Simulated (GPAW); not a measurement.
# PbF2 (Fluorocronite): what the settings do to the optical spectrum

Settings are changed, step by step, from a base run on PbF2 (Fluorocronite). The cell comes from an older database entry, whose edges can differ from later determinations, mostly by under a per cent.

Program: GPAW 26.7.0. Level of theory: DFT, PBE, plane-wave PAW (GPAW data sets), scalar-relativistic, RPA, optical limit. Results are calculated unless marked as measured.

The database entry behind the starting cell differs from later determinations by our own check (0.1 to 0.3 % short, probably kX units), so it need not match the best structure at ambient conditions.

### 1. Starting point

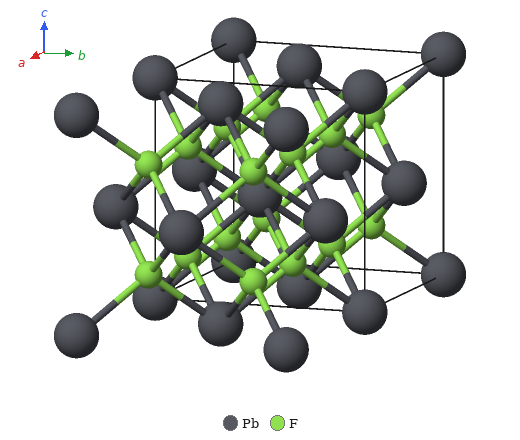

The cell as given, slightly off an axis (lead dark grey, fluorine green). 2×1×1 cells are drawn. This picture shows the conventional cell, with its axes. Some periodic images of atoms are drawn too.

Structure file:

```
Pb F
1.0
     0.00000    2.96366    2.96366
     2.96366    0.00000    2.96366
     2.96366    2.96366    0.00000
Pb F
1 2
Direct
  0.00000 0.00000 0.00000
  0.75000 0.75000 0.75000
  0.25000 0.25000 0.25000
```

### 2. Bands for the response

At the fixed density, many empty bands are solved on the mesh of the response, since the spectrum sums over them.

This step: DFT, PBE, plane-wave PAW (GPAW data sets), scalar-relativistic, bands at fixed density (GPAW 26.7.0).

nscf.py reads:

```python
from ase.dft.bandgap import bandgap
from gpaw import GPAW, FermiDirac

calc = GPAW('gs.gpw').fixed_density(kpts={'size': (9, 9, 9), 'gamma': True}, nbands=59, convergence={'bands': 53},
                                    occupations=FermiDirac(0.001), txt='nscf.txt')
print('gap (eV)', bandgap(calc, output=None)[0])
print('direct gap (eV)', bandgap(calc, direct=True, output=None)[0])
print('top band over the Fermi level (eV)', min(calc.get_eigenvalues(kpt=k)[52] for k in range(len(calc.get_ibz_k_points()))) - calc.get_fermi_level())
calc.write('full.gpw', mode='all')
```

Command:

```console
$ OMP_NUM_THREADS=1 python nscf.py
```

Numbers of over 12 decimals in the logs are rounded to 6 here.

What it wrote:

```text
Diagonalizing LCAO Hamiltonian
Converting LCAO to pw mode
convergence criteria:
- Maximum integral of absolute [eigenst]ate change: 4e-08 eV^2 / valence electron
maximum number of iterations: 150

SCF iterations
|iter     |      energy | eigst |  dens |
|iter:   1||             | +3.70 |       |
|iter:   2||             | +2.47 |       |
|iter:   3||             | +1.42 |       |
[...]
|iter:  12||             | -6.76 |       |
|iter:  13||             | -7.25 |       |
|iter:  14||             | -7.67c|       |
SCF steps: 14
  __  _  _
 | _ |_)|_||  |
 |__||  | ||/\| - 26.7.0

Versions:
  Python: 3.12.14
  ASE:    3.29.0
  Numpy:  2.5.5
  Scipy:  1.18.1
  Libxc:  7.0.0

Input parameters:
  mode=PW(ecut=500.0),
  convergence={'bands': 53},
  gpts=array([24, 24, 24]),
  kpts=MonkhorstPack(size=(9, 9, 9), gamma=True),
  maxiter=150,
  nbands=59,
  occupations=Occupations(name='fermi-dirac', width=0.001, fixmagmom=False),
  parallel={},
  xc=XC(name='PBE')

--- standard output ---
gap (eV) 4.381144
direct gap (eV) 4.558854
top band over the Fermi level (eV) 42.491434
```

Elapsed: 90 s, on 1 thread of Arm Neoverse V1, shared host; peak memory 0.21 GiB.

This step gave:

```
gap on the k-mesh      : 4.381 eV
direct gap on the mesh : 4.559 eV
```

### 3. Dielectric function, RPA

Local fields let the induced charge screen the field inside the cell, which as a rule lowers ε, most along directions where the density is uneven.

This step: DFT, PBE, plane-wave PAW (GPAW data sets), scalar-relativistic, RPA, optical limit (GPAW 26.7.0).

df.py reads:

```python
from gpaw.response.df import DielectricFunction

df = DielectricFunction('full.gpw', frequencies={'type': 'nonlinear', 'domega0': 0.03, 'omega2': 8},
                        ecut=50,
                        eta=0.15,
                        nbands=53,
                        txt='df.txt')
for direction in ['x']:
    df.get_dielectric_function(xc='RPA', direction=direction, filename=f'df_{direction}.csv')
```

Command:

```console
$ OMP_NUM_THREADS=1 python df.py
```

What it wrote:

```text
Using integrator: PointIntegrator
NonLinearFrequencyDescriptor(from 0.000 to 68.379 eV, 503 points)
Nonperiodic BCs:  [False False False]
Using integrator: PointIntegrator
NonLinearFrequencyDescriptor(from 0.000 to 68.379 eV, 503 points)
Nonperiodic BCs:  [False False False]

Calculating chi0 body with:
    Ground state adapter containing:
    Number of spins: 1
    Number of kpoints: 729
    Number of irreducible kpoints: 35
    Number of completely occupied states: 14
    Number of partially occupied states: 14

    Linear response parametrization:
    q_c: [0.0, 0.0, 0.0]
[...]
Calculating chi0 optical extensions with:
    Ground state adapter containing:
    Number of spins: 1
    Number of kpoints: 729
    Number of irreducible kpoints: 35
    Number of completely occupied states: 14
    Number of partially occupied states: 14

    Linear response parametrization:
    Number of frequency points: 503
    Planewave cutoff: 50.0
    Number of bands: 53
    Number of planewaves: 51
    Broadening (eta): 0.15
Integrating chi0 head and wings.

Symmetries of q_c:
    Direct symmetries (Uq -> q): 48
    Indirect symmetries (TUq -> q): 0
In total 48 allowed symmetries.

35 groups of equivalent kpoints. 95.198903% reduction.

Integral kind: spectral function wings
```

Wall time 16 s (1 thread); peak memory 0.29 GiB.

Read-outs, printed or worked out from the files:

| Property | Result |
| --- | --- |
| electronic dielectric constant ε∞, mean over x, y and z (by symmetry where fewer were run) | 3.186 |
| main peak of Im epsilon, first axis | 8.027 eV |

The Im ε, E ∥ x has structure finer than the step of the table below, so its rows give means over 0.5 eV, whole bins alone (the curve runs from 0 to 14.0 eV). Peaks (eV: height): 5.66: 3.70, 6.93: 4.36, 8.03: 5.62, 9.48: 3.63.

Values under the direct gap are tails of Lorentzian lines. Im ε, E ∥ x against photon energy; means over each step:

```csv
photon energy (eV),"Im ε, E ∥ x"
0.5,0.00552
1.0,0.0115
1.5,0.0183
2.0,0.0269
2.5,0.0384
3.0,0.0556
3.5,0.0850
4.0,0.150
4.5,0.445
5.0,1.56
5.5,3.48
6.0,2.64
6.5,2.98
7.0,4.10
7.5,3.50
8.0,4.92
8.5,2.79
9.0,2.14
9.5,3.30
10.0,1.99
10.5,1.44
11.0,1.24
11.5,0.901
12.0,0.636
12.5,0.557
13.0,0.760
13.5,0.789
```

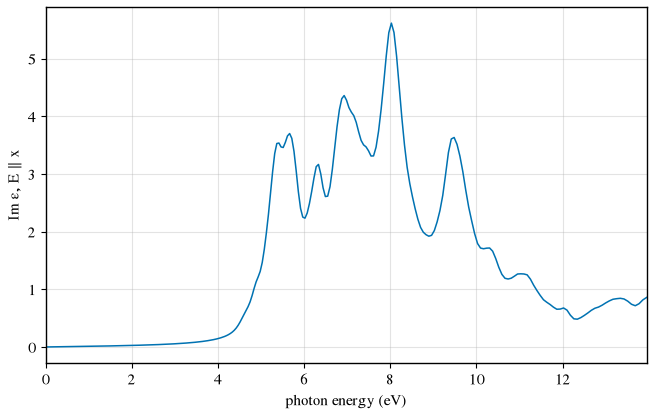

Im ε, E ∥ x against photon energy.

### 4. Scissors of 0.4 eV

A scissors shift moves all empty bands up rigidly, as a cheap stand-in for the quasiparticle correction.

Edit df.py of step 3 so:

```diff
@@ -6,2 +6,3 @@
                         nbands=53,
+                        eshift=0.4,
                         txt='df.txt')
```

Command:

```console
$ OMP_NUM_THREADS=1 python df.py
```

What it wrote:

```text
Using integrator: PointIntegrator
NonLinearFrequencyDescriptor(from 0.000 to 68.379 eV, 503 points)
Nonperiodic BCs:  [False False False]
Using integrator: PointIntegrator
NonLinearFrequencyDescriptor(from 0.000 to 68.379 eV, 503 points)
Nonperiodic BCs:  [False False False]

Calculating chi0 body with:
    Ground state adapter containing:
    Number of spins: 1
    Number of kpoints: 729
    Number of irreducible kpoints: 35
    Number of completely occupied states: 14
    Number of partially occupied states: 14

    Linear response parametrization:
    q_c: [0.0, 0.0, 0.0]
[...]
Calculating chi0 optical extensions with:
    Ground state adapter containing:
    Number of spins: 1
    Number of kpoints: 729
    Number of irreducible kpoints: 35
    Number of completely occupied states: 14
    Number of partially occupied states: 14

    Linear response parametrization:
    Number of frequency points: 503
    Planewave cutoff: 50.0
    Number of bands: 53
    Number of planewaves: 51
    Broadening (eta): 0.15
Integrating chi0 head and wings.

Symmetries of q_c:
    Direct symmetries (Uq -> q): 48
    Indirect symmetries (TUq -> q): 0
In total 48 allowed symmetries.

35 groups of equivalent kpoints. 95.198903% reduction.

Integral kind: spectral function wings
```

It took 16 s on 1 thread; peak memory 0.29 GiB.

This step gave:

```
electronic dielectric constant ε∞, mean over x, y and z (by symmetry where fewer were run) : 3.091
main peak of Im epsilon, first axis                                                        : 8.427 eV
```

The Im ε has structure finer than the step of the table below, so its rows give means over 0.5 eV, whole bins alone (the curve runs from 0 to 14.0 eV). Peaks (eV: height): base run 5.66: 3.70, 6.93: 4.36, 8.03: 5.62, 9.48: 3.63; scissors of 0.4 eV 6.07: 3.71, 7.32: 4.37, 8.45: 5.62, 9.89: 3.63.

The runs together. Table of Im ε by photon energy; means over each step:

```csv
photon energy (eV),base run,scissors of 0.4 eV
0.5,0.00552,0.00464
1.0,0.0115,0.00957
1.5,0.0183,0.0152
2.0,0.0269,0.0219
2.5,0.0384,0.0307
3.0,0.0556,0.0428
3.5,0.0850,0.0616
4.0,0.150,0.0950
4.5,0.445,0.177
5.0,1.56,0.582
5.5,3.48,2.02
6.0,2.64,3.48
6.5,2.98,2.64
7.0,4.10,3.16
7.5,3.50,4.04
8.0,4.92,3.62
8.5,2.79,4.84
9.0,2.14,2.44
9.5,3.30,2.36
10.0,1.99,3.19
10.5,1.44,1.84
11.0,1.24,1.34
11.5,0.901,1.22
12.0,0.636,0.820
12.5,0.557,0.599
13.0,0.760,0.598
13.5,0.789,0.794
```

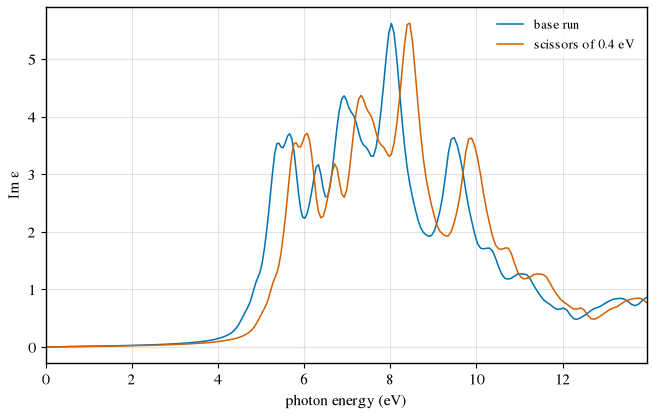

Im ε, plotted against photon energy.

ε∞ goes from 3.19 to 3.09 and the main peak goes from 8.03 to 8.43 eV, at about the same cost with the bands' step included (this step alone took 16 s, against 16 s).

### 5. Scissors of 0.8 eV

Edit df.py of step 4 so:

```diff
@@ -6,3 +6,3 @@
                         nbands=53,
-                        eshift=0.4,
+                        eshift=0.8,
                         txt='df.txt')
```

Command:

```console
$ OMP_NUM_THREADS=1 python df.py
```

What it wrote:

```text
Using integrator: PointIntegrator
NonLinearFrequencyDescriptor(from 0.000 to 68.379 eV, 503 points)
Nonperiodic BCs:  [False False False]
Using integrator: PointIntegrator
NonLinearFrequencyDescriptor(from 0.000 to 68.379 eV, 503 points)
Nonperiodic BCs:  [False False False]

Calculating chi0 body with:
    Ground state adapter containing:
    Number of spins: 1
    Number of kpoints: 729
    Number of irreducible kpoints: 35
    Number of completely occupied states: 14
    Number of partially occupied states: 14

    Linear response parametrization:
    q_c: [0.0, 0.0, 0.0]
[...]
Calculating chi0 optical extensions with:
    Ground state adapter containing:
    Number of spins: 1
    Number of kpoints: 729
    Number of irreducible kpoints: 35
    Number of completely occupied states: 14
    Number of partially occupied states: 14

    Linear response parametrization:
    Number of frequency points: 503
    Planewave cutoff: 50.0
    Number of bands: 53
    Number of planewaves: 51
    Broadening (eta): 0.15
Integrating chi0 head and wings.

Symmetries of q_c:
    Direct symmetries (Uq -> q): 48
    Indirect symmetries (TUq -> q): 0
In total 48 allowed symmetries.

35 groups of equivalent kpoints. 95.198903% reduction.

Integral kind: spectral function wings
```

Wall time 16 s (1 thread); peak memory 0.29 GiB.

This step gave:

| Property | Result |
| --- | --- |
| electronic dielectric constant ε∞, mean over x, y and z (by symmetry where fewer were run) | 3.005 |
| main peak of Im epsilon, first axis | 8.828 eV |

The Im ε has structure finer than the step of the table below, so its rows give means over 0.5 eV, whole bins alone (the curve runs from 0 to 14.0 eV). Peaks (eV: height): base run 5.66: 3.70, 6.93: 4.36, 8.03: 5.62, 9.48: 3.63; scissors of 0.8 eV 6.44: 3.70, 7.73: 4.37, 8.83: 5.66, 10.24: 3.64.

The runs together. Im ε against photon energy; means over each step:

```csv
photon energy (eV),base run,scissors of 0.8 eV
0.5,0.00552,0.00394
1.0,0.0115,0.00810
1.5,0.0183,0.0127
2.0,0.0269,0.0182
2.5,0.0384,0.0251
3.0,0.0556,0.0341
3.5,0.0850,0.0471
4.0,0.150,0.0677
4.5,0.445,0.106
5.0,1.56,0.215
5.5,3.48,0.751
6.0,2.64,2.50
6.5,2.98,3.30
7.0,4.10,2.72
7.5,3.50,3.44
8.0,4.92,3.88
8.5,2.79,3.93
9.0,2.14,4.48
9.5,3.30,2.21
10.0,1.99,2.68
10.5,1.44,2.92
11.0,1.24,1.73
11.5,0.901,1.27
12.0,0.636,1.17
12.5,0.557,0.757
13.0,0.760,0.569
13.5,0.789,0.643
```

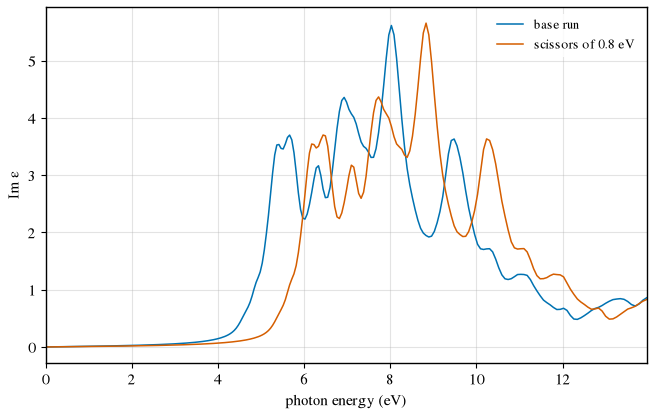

Im ε against photon energy.

ε∞ goes from 3.19 to 3.01 and the main peak goes from 8.03 to 8.83 eV, at about the same cost with the bands' step included (this step alone took 16 s, against 16 s).

### 6. Scissors of 1.2 eV

The gap is opened by hand; the transitions move up and the static response falls.

Edit df.py of step 5 so:

```diff
@@ -6,3 +6,3 @@
                         nbands=53,
-                        eshift=0.8,
+                        eshift=1.2,
                         txt='df.txt')
```

Command:

```console
$ OMP_NUM_THREADS=1 python df.py
```

What it wrote:

```text
Using integrator: PointIntegrator
NonLinearFrequencyDescriptor(from 0.000 to 68.379 eV, 503 points)
Nonperiodic BCs:  [False False False]
Using integrator: PointIntegrator
NonLinearFrequencyDescriptor(from 0.000 to 68.379 eV, 503 points)
Nonperiodic BCs:  [False False False]

Calculating chi0 body with:
    Ground state adapter containing:
    Number of spins: 1
    Number of kpoints: 729
    Number of irreducible kpoints: 35
    Number of completely occupied states: 14
    Number of partially occupied states: 14

    Linear response parametrization:
    q_c: [0.0, 0.0, 0.0]
[...]
Calculating chi0 optical extensions with:
    Ground state adapter containing:
    Number of spins: 1
    Number of kpoints: 729
    Number of irreducible kpoints: 35
    Number of completely occupied states: 14
    Number of partially occupied states: 14

    Linear response parametrization:
    Number of frequency points: 503
    Planewave cutoff: 50.0
    Number of bands: 53
    Number of planewaves: 51
    Broadening (eta): 0.15
Integrating chi0 head and wings.

Symmetries of q_c:
    Direct symmetries (Uq -> q): 48
    Indirect symmetries (TUq -> q): 0
In total 48 allowed symmetries.

35 groups of equivalent kpoints. 95.198903% reduction.

Integral kind: spectral function wings
```

Run time: 16 s. Hardware: 1 thread; peak memory 0.29 GiB.

Numbers from this step:

* electronic dielectric constant ε∞, mean over x, y and z (by symmetry where fewer were run): 2.927
* main peak of Im epsilon, first axis: 9.228 eV

The Im ε has structure finer than the step of the table below, so its rows give means over 0.5 eV, whole bins alone (the curve runs from 0 to 14.0 eV). Peaks (eV: height): base run 5.66: 3.70, 6.93: 4.36, 8.03: 5.62, 9.48: 3.63; scissors of 1.2 eV 6.87: 3.73, 8.15: 4.37, 9.22: 5.68, 10.66: 3.65.

The runs together. The Im ε by photon energy; means over each step:

```csv
photon energy (eV),base run,scissors of 1.2 eV
0.5,0.00552,0.00338
1.0,0.0115,0.00693
1.5,0.0183,0.0108
2.0,0.0269,0.0154
2.5,0.0384,0.0209
3.0,0.0556,0.0279
3.5,0.0850,0.0374
4.0,0.150,0.0515
4.5,0.445,0.0744
5.0,1.56,0.120
5.5,3.48,0.270
6.0,2.64,0.948
6.5,2.98,2.92
7.0,4.10,3.06
7.5,3.50,2.80
8.0,4.92,3.76
8.5,2.79,3.72
9.0,2.14,4.36
9.5,3.30,3.93
10.0,1.99,2.07
10.5,1.44,2.99
11.0,1.24,2.58
11.5,0.901,1.64
12.0,0.636,1.24
12.5,0.557,1.10
13.0,0.760,0.717
13.5,0.789,0.548
```

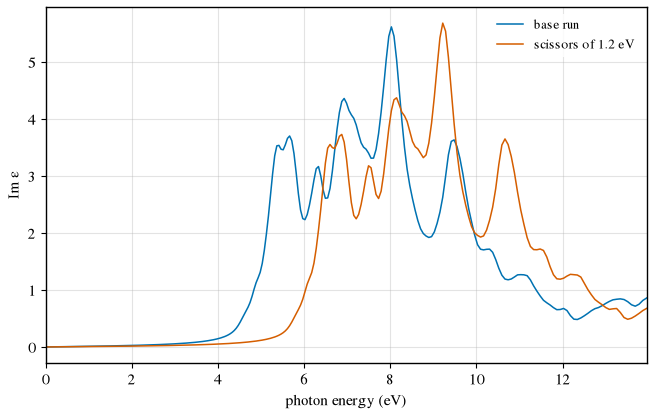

Im ε, plotted against photon energy.

ε∞ goes from 3.19 to 2.93 and the main peak goes from 8.03 to 9.23 eV, at about the same cost with the bands' step included (this step alone took 16 s, against 16 s).

### 7. Scissors of 1.6 eV

Edit df.py of step 6 so:

```diff
@@ -6,3 +6,3 @@
                         nbands=53,
-                        eshift=1.2,
+                        eshift=1.6,
                         txt='df.txt')
```

Command:

```console
$ OMP_NUM_THREADS=1 python df.py
```

What it wrote:

```text
Using integrator: PointIntegrator
NonLinearFrequencyDescriptor(from 0.000 to 68.379 eV, 503 points)
Nonperiodic BCs:  [False False False]
Using integrator: PointIntegrator
NonLinearFrequencyDescriptor(from 0.000 to 68.379 eV, 503 points)
Nonperiodic BCs:  [False False False]

Calculating chi0 body with:
    Ground state adapter containing:
    Number of spins: 1
    Number of kpoints: 729
    Number of irreducible kpoints: 35
    Number of completely occupied states: 14
    Number of partially occupied states: 14

    Linear response parametrization:
    q_c: [0.0, 0.0, 0.0]
[...]
Calculating chi0 optical extensions with:
    Ground state adapter containing:
    Number of spins: 1
    Number of kpoints: 729
    Number of irreducible kpoints: 35
    Number of completely occupied states: 14
    Number of partially occupied states: 14

    Linear response parametrization:
    Number of frequency points: 503
    Planewave cutoff: 50.0
    Number of bands: 53
    Number of planewaves: 51
    Broadening (eta): 0.15
Integrating chi0 head and wings.

Symmetries of q_c:
    Direct symmetries (Uq -> q): 48
    Indirect symmetries (TUq -> q): 0
In total 48 allowed symmetries.

35 groups of equivalent kpoints. 95.198903% reduction.

Integral kind: spectral function wings
```

It took 17 s on 1 thread; peak memory 0.29 GiB.

Read-outs, printed or worked out from the files:

| Quantity | Value |
| --- | --- |
| electronic dielectric constant ε∞, mean over x, y and z (by symmetry where fewer were run) | 2.856 |
| main peak of Im epsilon, first axis | 9.628 eV |

(Continued in part 2 of 2.)

[Machine, clock and banner lines and Python warnings are left out of the logs.]

[Logs are printed without paths, hosts, clocks, repeated set-up lines and the standing remarks that a program may print on its own settings, such as how far it seeks lower states.]

[Hosts, paths, dates, database ids (printed as entryN), source tags and the programs' standing remarks are cut or masked in the printed files.]
